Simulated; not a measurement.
**CH₂Li (doublet): inputs that go wrong at distance C1–H3 = 2.063 Å**

3 inputs are run for CH₂Li (doublet) as typed; the log has to tell whether the result can be used and what must change.

Method: the settings change from run to run; program: unnamed code, Gaussian basis.

40 further runs of the same task are left out: 22 for a known fault of the program, 17 that didn't finish, 1 set aside as unsound or not needed.

## (1) The geometry

The geometry derives from a PBE0/def2-TZVP stationary point (not a proven minimum). One bond is set to the value named and the two fragments are kept rigid.

4 atoms, charge 0, spin multiplicity 2.

Atoms are counted from 1 here; the program's logs count them from 0.

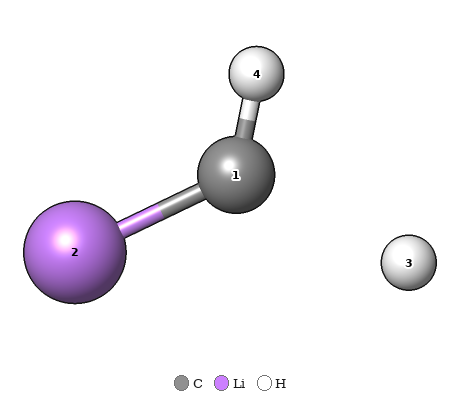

The structure; carbon grey, lithium purple, hydrogen white; atoms are numbered from 1 in the order of the file.

## (2) Try 1

The input, in.yaml:

```yaml
crystal:
  periodic: [false, false, false]
  atoms:
    - {symbol: C, position_ang: [0.000000, -0.036874, 0.540021]}
    - {symbol: Li, position_ang: [0.000000, -0.036874, -1.368994]}
    - {symbol: H, position_ang: [0.000000, 1.606355, 1.787325]}
    - {symbol: H, position_ang: [0.000000, -0.913034, 1.205076]}
basis:
  gaussian: {orbitals: 6-31G}
magnetization: {spin_polarized: false, initial_magnetization: 1}
correlation: {active_space: {window: {electrons: 2, orbitals: 200}}}
```

Launch:

```
dft run in.yaml --threads 1 --pin off --events-out ev --progress --plain --max-ram 2393MiB
```

The log of the run:

```text
Functional definition: HF
  name "HF"
  cite "Fock, Z. Phys. 61, 126 (1930) doi:10.1007/BF01340294"
  parent pbe
  exchange = exact_x
  correlation = 0
317 factors; integrals over basis functions are off by at most 2.8e-4 eV
mean field evaluation 1: about -1257.3900 eV, gradient 1.4e1 eV
mean field evaluation 2: about -1257.4052 eV, gradient 1.5e1 eV
mean field evaluation 4: about -1258.0488 eV, gradient 7.2e0 eV
mean field evaluation 8: about -1258.3138 eV, gradient 2.9e-1 eV
mean field evaluation 16: about -1254.2109 eV, gradient 1.6e1 eV
mean field evaluation 32: about -1256.4966 eV, gradient 3.7e0 eV
mean field -1258.31389204 eV, -46.2421826166 hartree, gradient 8.6e-7 eV, S^2 0.750000; 4 other end points of the search recorded, 0 dependent functions left out
reference -1258.31389204 eV, -46.2421826166 hartree; 6, 5 occupied and 16, 17 virtual orbitals, 317 factors
Error: 2 electrons in 200 orbitals form no window around the highest filled level of the reference
```

Run time: 0.15 s. Hardware: 1 thread of Arm Neoverse V1, shared host.

What is wrong: The run stopped with an error. The active window can't be built from these electrons and orbitals. Cure: choose counts that fit the spin, the electrons and the basis.

## (3) Try 2

The input, in.yaml:

```yaml
crystal:
  periodic: [false, false, false]
  atoms:
    - {symbol: C, position_ang: [0.050000, -0.036874, -1.068994]}
    - {symbol: Li, position_ang: [0.000000, -0.036874, -1.368994]}
    - {symbol: H, position_ang: [0.000000, 1.606355, 1.787325]}
    - {symbol: H, position_ang: [0.000000, -0.913034, 1.205076]}
basis:
  gaussian: {orbitals: STO-3G}
magnetization: {spin_polarized: false, initial_magnetization: 1}
correlation: {method: fic_nevpt4_sd, electrons: all, active_space: {window: {electrons: 9, orbitals: 7}}}
accuracy: high
```

Launched as before.

The log of the run:

```text
Functional definition: HF
  name "HF"
  cite "Fock, Z. Phys. 61, 126 (1930) doi:10.1007/BF01340294"
  parent pbe
  exchange = exact_x
  correlation = 0
187 factors; integrals over basis functions are off by at most 6.0e-8 eV
mean field evaluation 1: about -970.5813 eV, gradient 2.4e1 eV
mean field evaluation 2: about -970.9307 eV, gradient 2.4e1 eV
mean field evaluation 4: about -973.8864 eV, gradient 9.1e0 eV
mean field evaluation 8: about -975.7102 eV, gradient 3.0e0 eV
mean field evaluation 16: about -975.8808 eV, gradient 4.2e-2 eV
mean field evaluation 32: about -957.6374 eV, gradient 1.5e1 eV
mean field -975.88062911 eV, -35.8629516441 hartree, gradient 4.7e-8 eV, S^2 0.750000; 2 other end points of the search recorded, 0 dependent functions left out
reference -975.88062911 eV, -35.8629516441 hartree; 6, 5 occupied and 6, 7 virtual orbitals, 187 factors
state -979.59371421 eV, -35.9994050049 hartree
state -979.59371421 eV, -35.9994050049 hartree; corrected -979.97158252 eV, -36.0132914090 hartree
Total energy: -979.97158252 eV, -36.0132914090 hartree
```

It took 2.1 s on 1 thread of Arm Neoverse V1, shared host.

What is wrong: The run converged, which proves nothing about the input. One atom lies on top of another. The shortest distance is 0.30 Å, against 1.10 Å in the geometry of step 1. Its energy belongs to another geometry. Cure: restore its position.

## (4) Try 3

The input, in.yaml:

```yaml
crystal:
  periodic: [false, false, false]
  atoms:
    - {symbol: C, position_ang: [0.000000, -0.036874, 0.540021]}
    - {symbol: Li, position_ang: [0.000000, -0.036874, -1.368994]}
    - {symbol: H, position_ang: [0.000000, 1.606355, 1.787325]}
    - {symbol: H, position_ang: [0.000000, -0.913034, 1.205076]}
basis:
  gaussian: {orbitals: STO-3G}
magnetization: {spin_polarized: false, initial_magnetization: 1}
correlation: {method: fic_mrcisd_q, electrons: valence}
```

The command is unchanged.

The log of the run:

```text
Error: this correlation method needs an active space: name one as the reference
```

Wall time 0.03 s (1 thread of Arm Neoverse V1, shared host).

What is wrong: The run was refused. This method needs an active space and has none. To mend it, add an active_space block.

## (5) Summary

```
try                   level                ended                                                               cause    time
  1     CASSCF(2,200)/6-31G  stopped by an error  the active window can't be built from these electrons and orbitals  0.15 s
  2  NEVPT4(SD)(9,7)/STO-3G            converged                                     one atom lies on top of another   2.1 s
  3   'fic_mrcisd_q'/STO-3G              refused                      this method needs an active space and has none  0.03 s
```

1 stopped by an error, 1 converged, 1 refused. The input that converges on a wrong geometry or spin is the dangerous one: no error points at it, so geometry and ⟨S²⟩ have to be checked.
